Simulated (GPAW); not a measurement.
# Be₂C: the dielectric function

Be₂C (space group Fm3̄m, No. 225); a = 4.330 Å. The run used PBE in GPAW, in the random-phase approximation with local fields, on a mesh of 17 × 17 × 17 k-points, with Lorentzian lines of 0.30 eV full width, widened afterwards by a Gaussian of 0.44 eV to dampen the ripples of the k-mesh.

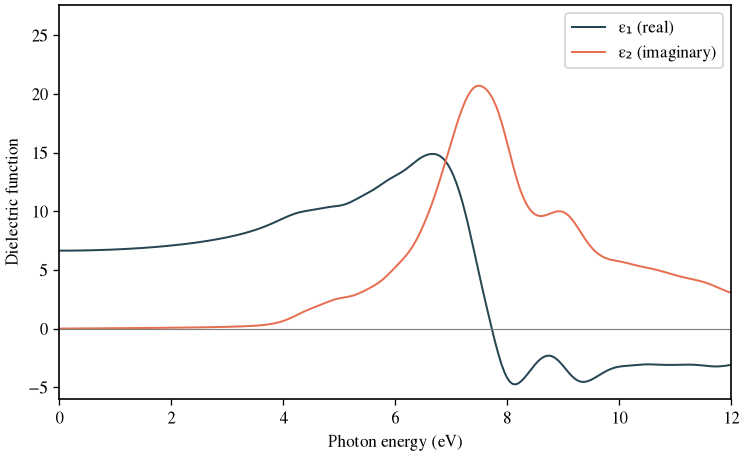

With the ions held still, the dielectric constant at zero frequency is 6.64; its root, 2.58, is the refractive index between the lattice vibrations and the gap. ε₂ is largest at 7.5 eV, where it reaches 20.7. ε₁ turns negative at 7.7 eV. The smallest vertical gap on the mesh is 4.11 eV.

Weak waves in the curves can still stem from the k-mesh. Excitons are missing, so measured absorption is stronger near its onset. The smallest gap of all, 1.20 eV on the mesh, is indirect; the weak absorption that sets in there needs phonons and is missing here. PBE as a rule gives too small gaps, so direct absorption probably starts at a higher energy in the real crystal.

Unless a measurement is named, the values are calculated.

Measured cost of this study's runs, whether or not they are used above (GPAW, PBE, Be2C, 3 atoms, cutoff 500 eV), all on 1 thread of Arm Neoverse V2, shared host:

| run | k-mesh | local-field cutoff | wall time |
| --- | --- | --- | --- |
| SCF | 9×9×9 | – | 3.4 s |
| states at fixed density | 17×17×17 | – | 21 s |
| dielectric function | 17×17×17 | 50 eV | 3.8 s |

Each time is that of one step. Some steps read the files of earlier runs, which need not all be listed here.
